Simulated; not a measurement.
**Run report: EuCd$_{2}$Sb$_{2}$, single-point calculation (part 1 of 2)**

EuCd$_{2}$Sb$_{2}$ (10 atoms in the cell), computed with DFT PBE+U, scalar-relativistic, plane waves, PAW, Ueff = 6 eV on Eu f, spin-polarised.

The structure derives from a Materials Project entry. Figures and captions count atoms from 1; the log counts them from 0 in places.

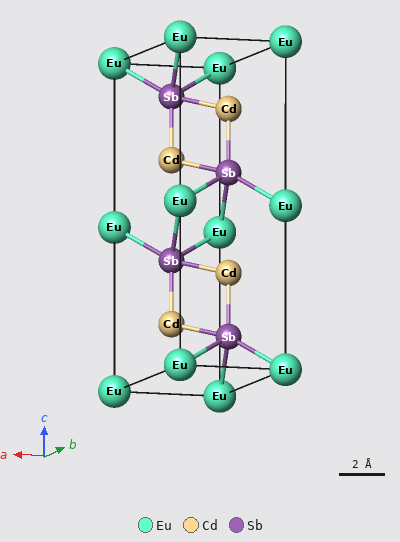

Figure 1. The structure as given in the input (ball-and-stick view of the cell of the calculation, seen at an oblique angle).

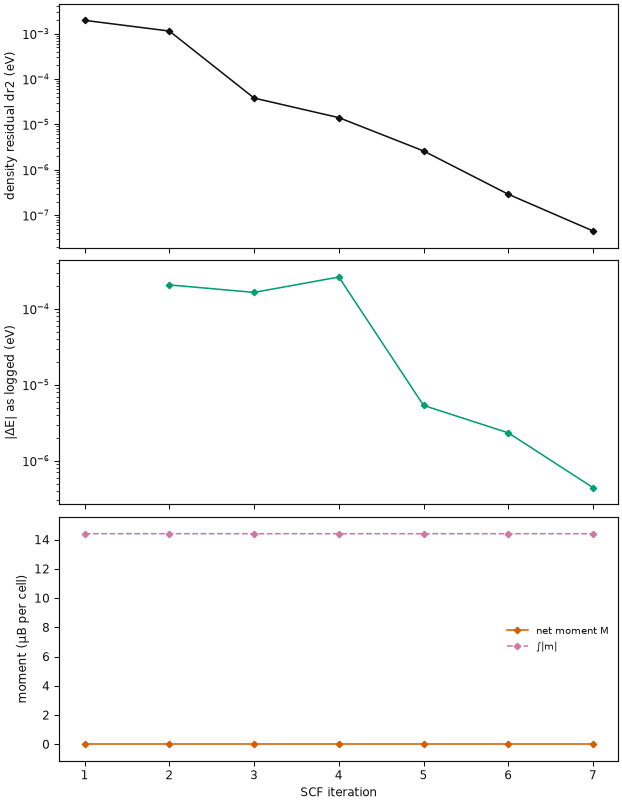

Figure 2. Convergence of the self-consistent field: density residual dr2, size of the energy change and magnetic moment against the SCF iteration. The residual falls at every step. The net moment stays at 0.0 μB per cell.

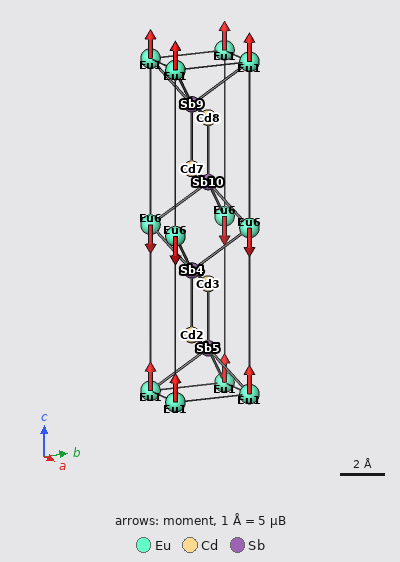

Figure 3. Magnetic moments of the sites as red arrows (ball-and-stick view of the cell of the calculation, seen slightly off an axis; atoms are numbered from 1 in the order of the input); small moments hardly show. The run is collinear, so the axis drawn is arbitrary. Site moments: Eu1 (6.95 μB); Eu6 (−6.95 μB). They are counted near the atoms and needn't add up to the moment of the cell.

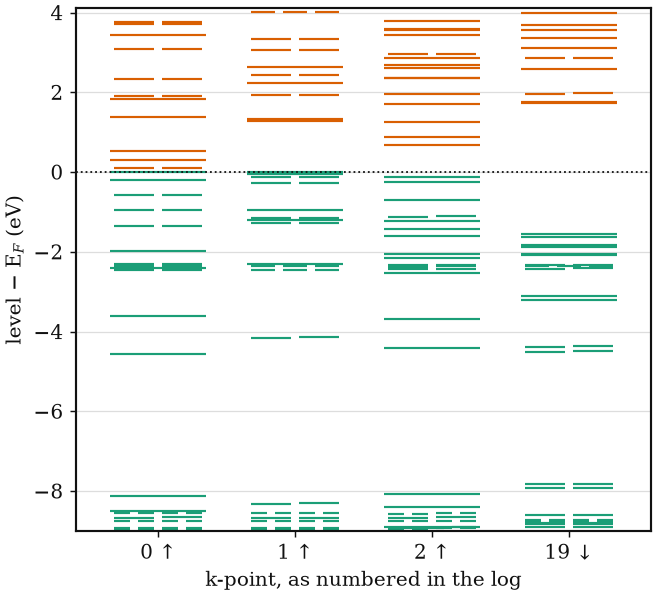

Figure 4. Kohn–Sham levels near the Fermi level (dotted) at the few k-points that the log prints; levels within 0.02 eV of each other stand side by side. The system is metallic on the full mesh.

The input and output of the run follow.

Input file
```yaml
crystal:
  lattice:
    - [4.7801634055, 0.0, 0.0]
    - [-2.3900817027, 4.1397429434, 0.0]
    - [0.0, 0.0, 15.5405261078]
  atoms:
    - { symbol: Eu, position: [0.0, 0.0, 0.0], spin: 7.0 }
    - { symbol: Cd, position: [0.6666666667, 0.3333333333, 0.1830075657] }
    - { symbol: Cd, position: [0.3333333333, 0.6666666667, 0.3169924343] }
    - { symbol: Sb, position: [0.6666666667, 0.3333333333, 0.3770356156] }
    - { symbol: Sb, position: [0.3333333333, 0.6666666667, 0.1229643844] }
    - { symbol: Eu, position: [0.0, 0.0, 0.5], spin: -7.0 }
    - { symbol: Cd, position: [0.6666666667, 0.3333333333, 0.6830075657] }
    - { symbol: Cd, position: [0.3333333333, 0.6666666667, 0.8169924343] }
    - { symbol: Sb, position: [0.6666666667, 0.3333333333, 0.8770356156] }
    - { symbol: Sb, position: [0.3333333333, 0.6666666667, 0.6229643844] }
basis:
  ecutwfc: 420
  ecutrho_ratio: 4
kpoints:
  mp_grid: { grid: [8, 8, 2] }
hamiltonian:
  xc: pbe
  hubbard: { sites: [{ species: Eu, l: f, u_eff: 6.0 }] }
scf:
  occupations: { method: gaussian, width: 0.05 }
  lower_state_search: "off"
output:
  forces: true
  stress: true
  eigenvalues: true
  populations: true
  hubbard: { sites: [{ species: Eu, l: f }] }
magnetization:
  spin_polarized: true
checkpoint:
  read: start.run
  write: ck
  compress: false
  write_wavefunctions: false
  write_every: 100000
```

Run as:
```bash
dft run input.yaml --threads 8 --pin off --max-ram 22528MiB --backend cpu --events-out ev --progress --plain --runs-dir out
```

The program's output
```
Eu: projections on atomic orbitals take those of the free atom [Kr 4d10] 4f7 5s2 5p6 5d0 6s2, of charge +0.00 (hamiltonian.pseudopotentials.projection_atoms); the dataset's partial waves leave at most 1.0e-3 of an orbital's norm unspanned inside its sphere
Cd: projections on atomic orbitals take those of the free atom [Ar 3d10] 4s2 4p6 4d10 5s2, of charge +0.00 (hamiltonian.pseudopotentials.projection_atoms); the dataset's partial waves leave at most 1.3e-5 of an orbital's norm unspanned inside its sphere
Sb: projections on atomic orbitals take those of the free atom [Kr] 4d10 5s2 5p3, of charge +0.00 (hamiltonian.pseudopotentials.projection_atoms); the dataset's partial waves leave at most 3.6e-6 of an orbital's norm unspanned inside its sphere
Engine: dft, aarch64-unknown-linux-gnu
Pseudopotentials: kind: paw
Pseudopotential: Eu, paw, valence charge 17, recommended cutoff 420 eV (normal), Eu.paw
Pseudopotential: Cd, paw, valence charge 20, recommended cutoff 420 eV (normal), Cd.paw
Pseudopotential: Sb, paw, valence charge 15, recommended cutoff 420 eV (normal), Sb.paw
Functional definition: PBE
  parameter kappa = 0.804
  parameter beta = 0.06672455060314922
  exchange = pbe_x(kappa = kappa, mu = beta*pi^2/3)
  correlation = pbe_c(beta = beta)
Crystal: 10 atoms, lattice volume = 307.526 Å³
Basis set: ecut = 420 eV, 5949 PW (Γ), exchange–correlation on 64×64×216 points (8 copies of the dense FFT grid, shifted against one another)
Bands: 113, of which v1, the nominal top of the filled ones, is band 87 counted from 1 (86 counted from 0)
Symmetry: 12 space group operations
Space group: P-3m1 (ITA 164), of the structure as read, at distance tolerance 6.7e-5 Å
Magnetic group: BNS 164.90 (UNI 1320), of the structure as read, at distance tolerance 6.7e-5 Å
k-points: 20 of 128
Non-local potential: Eu, projectors of the file, l = 0: 3, l = 1: 2, l = 2: 2, l = 3: 3
Non-local potential: Cd, projectors of the file, l = 0: 3, l = 1: 2, l = 2: 2, l = 3: 1
Non-local potential: Sb, projectors of the file, l = 0: 2, l = 1: 2, l = 2: 2, l = 3: 2
PAW form: soft (Blöchl's): semilocal exchange-correlation on the pseudo side does not see the compensation charge
PAW one-centre angular grid: Eu, 590 points (default); XC on 64 Gauss nodes
PAW one-centre angular grid: Cd, 590 points (default); XC on 64 Gauss nodes
PAW one-centre angular grid: Sb, 590 points (default); XC on 64 Gauss nodes
Initial density: read from a saved state, or passed on in memory by an earlier SCF of this step, an earlier step, the calling program or the single point that the run made first
Stability of the state it starts from, as read at its close in the collinear treatment: not read negative (Ritz values of 1 − χ₀K, real part plus size of imaginary part, from 0.97 to 1.1, by its mixing steps under the symmetry group of the SCF that read it); nothing settles its magnetic order
Starting moments: Σ|m| = 14 μB on 2 of 10 sites; this step starts from the density that it was given
Initial wavefunctions: pseudopotential atomic-orbital guess
Functional: x = pbe(κ = 0.804, μ = 0.2195149727645171), c = pbe(β = 0.06672455060314922)
the translation (0, 0, 0.5) carries every atom to within crystal.symmetry.tolerance of an atom of its element with the starting moment reversed, but both spin channels are solved: the run starts from a saved state that isn't shown to keep it, or this solve from the single point that its walk made first
iter 1 solved again at ethr=1.68e-6 eV; its pass at ethr=3.10e-3 eV (dr2=2.93e-3 eV) is discarded
SCF iter   1: F=—  HF=-76493.492922 eV  |F-HF|=—  |Δ(HF+E_count)|=         —  Δρ=3.16e-4 (↑3.16e-4 ↓3.16e-4)  dr2=1.96e-3  dr2_m=8.11e-6  M=-0.000 μB ∫|m|=14.409 μB  β_m=0.30  ethr=1.68e-6  ⟨swp⟩=3.8  Hψ=31041  notcnv=0
preconditioner: auto → Resta (q_TF=auto, 2.481 Å⁻¹)  ε∞=4.2  [insulator: Δε(μ)=0.106 eV  Ē_g=11.678 eV  σ=0.050 eV  W_gap=0.54  n_scr=66 (ndim 8)  ℏωp=21.0 eV  f_vac=0.052  D(μ)=0.45/eV (n_scr^D=2)  ε∞_Penn≈4.2]
spin=Collinear: Resta preconditioning applied to the charge; magnetization (m = ρ↑ − ρ↓) channel mixes plain (no charge-response kernel on spin).
SCF iter   2: F=—  HF=-76493.492715 eV  |F-HF|=—  |Δ(HF+E_count)|=   2.07e-4  Δρ=2.41e-4 (↑2.41e-4 ↓2.41e-4)  dr2=1.14e-3  dr2_m=4.08e-6  M=-0.000 μB ∫|m|=14.409 μB  β_m=0.65  ethr=1.13e-6  ⟨swp⟩=1.0  Hψ=4520  notcnv=0
SCF iter   3: F=—  HF=-76493.492550 eV  |F-HF|=—  |Δ(HF+E_count)|=   1.65e-4  Δρ=4.72e-5 (↑4.72e-5 ↓4.71e-5)  dr2=3.80e-5  dr2_m=1.08e-6  M=-0.000 μB ∫|m|=14.408 μB  β_m=0.65  ethr=6.53e-7  ⟨swp⟩=2.0  Hψ=6226  notcnv=0
SCF iter   4: F=—  HF=-76493.492812 eV  |F-HF|=—  |Δ(HF+E_count)|=   2.63e-4  Δρ=2.82e-5 (↑2.82e-5 ↓2.81e-5)  dr2=1.41e-5  dr2_m=3.95e-7  M=-0.000 μB ∫|m|=14.408 μB  β_m=0.69  ethr=2.18e-8  ⟨swp⟩=2.0  Hψ=7683  notcnv=0
SCF iter   5: F=—  HF=-76493.492818 eV  |F-HF|=—  |Δ(HF+E_count)|=   5.35e-6  Δρ=1.07e-5 (↑1.07e-5 ↓1.07e-5)  dr2=2.60e-6  dr2_m=1.63e-8  M=-0.000 μB ∫|m|=14.408 μB  β_m=0.74  ethr=8.11e-9  ⟨swp⟩=2.0  Hψ=7621  notcnv=0
SCF iter   6: F=—  HF=-76493.492820 eV  |F-HF|=—  |Δ(HF+E_count)|=   2.33e-6  Δρ=3.70e-6 (↑3.69e-6 ↓3.70e-6)  dr2=2.89e-7  dr2_m=7.34e-10  M=-0.000 μB ∫|m|=14.408 μB  β_m=0.84  ethr=1.49e-9  ⟨swp⟩=2.0  Hψ=6848  notcnv=0
SCF iter   7: F=-76493.492820 eV  HF=-76493.492820 eV  |F-HF|=6.55e-8  |Δ(HF+E_count)|=   4.42e-7  Δρ=1.54e-6 (↑1.53e-6 ↓1.54e-6)  dr2=4.49e-8  dr2_m=2.65e-10  M=0.000 μB ∫|m|=14.408 μB  ethr=5.75e-11  ⟨swp⟩=7.9  Hψ=20707  notcnv=0
SCF 1 converged in 7 iterations: F = -76493.492820 eV  dr2 = 4.49e-8
  greatest PAW one-centre occupation: 1.000 electrons in one spin orbital (limit 2), on the Cd atom at site 6 (counted from 0), in its partial waves of l = 0
SCF converged after 7 iterations
Magnetization: 0.0000 μB (87.0000 up, 87.0000 down)
Absolute magnetization: 14.4133 μB (∫|ρ↑−ρ↓|, with the PAW one-centre terms)
Spin contamination: 7.0301 ħ² per cell (⟨S²⟩ above its minimum at these occupations)
Per-site moments (μB) at R_I (Å): [(6.954392958548891, 1.3846926553631762), (-0.005572721213462797, 1.2017375018732288), (0.005572720012555489, 1.2017375018732286), (0.013295365341430611, 1.2017375018732286), (-0.01329545108053868, 1.2017375018732288), (-6.954392444899446, 1.3846926553631762), (0.0055727200125551424, 1.2017375018732288), (-0.005572721213462662, 1.2017375018732288), (-0.013295451080538574, 1.2017375018732288), (0.013295365341431307, 1.2017375018732288)]
Free energy (F): -76493.492820 eV
Harris-Foulkes:  -76493.492820 eV  (|F-HF|=6.55e-8)
Internal energy: -76493.492260 eV  (E = F + TS)
E sigma→0 (E₀):  -76493.492540 eV
Entropy (-TS):   -0.000560 eV (-0.056 meV/atom)
Fermi energy:    10.009763 eV
--- Per-component energies (eV) ---
  E_band       = -2647.629969
  E_kinetic    = 3546.006514
  E_local      = -25710.322013  (includes V_loc(G=0)·N_el)
  E_nonlocal   = 2546.705548
  E_hartree    = 11644.200716
  E_xc         = -1613.096171
  E_vxc        = -1674.942981  (∫ρ·V_xc dr)
  E_hubbard    = 0.144879  (on-site DFT+U / exact-exchange correction)
  E_vhub       = -41.674640  (the Hubbard potential's part of the band-sum identity)
  E_paw        = -47422.569275  (= ΣΔE_a)
  E_vpaw       = -4601.795124  (= ΣTr[D̂ρ^β])
  E_aug_tail   = 0.000047  (compensation charges beyond the density's cutoff)
  E_ewald      = -19484.562506
  E_smearing   = -0.000560  (= −TS)
  E_closure    = 0.000000  (closes the sum)
  Σ components = -76493.492820   (vs F -76493.492820, Δ=0.00e0)
--- Forces (eV/Å), atoms counted from 1 ---
  atom   1  Eu    -0.00000000     0.00000000     0.00000000
  atom   2  Cd    -0.00000000    -0.00000000     0.00593829
  atom   3  Cd     0.00000000     0.00000000    -0.00593340
  atom   4  Sb     0.00000000    -0.00000000    -0.00416065
  atom   5  Sb     0.00000000     0.00000000     0.00415325
  atom   6  Eu    -0.00000000     0.00000000     0.00000000
  atom   7  Cd    -0.00000000    -0.00000000     0.00593340
  atom   8  Cd     0.00000000     0.00000000    -0.00593829
  atom   9  Sb    -0.00000000    -0.00000000    -0.00415325
  atom  10  Sb     0.00000000     0.00000000     0.00416065
  max |Σ_I F_I| component: 2.78e-17 eV/Å
```

Cost: the PBE+U single point behind this (10 atoms in its input) needed 13 s (wall time) on 8 threads of Arm Neoverse V2, with a peak memory of 2.4 GiB. The host was shared, so the time is rough. The program was a development build.
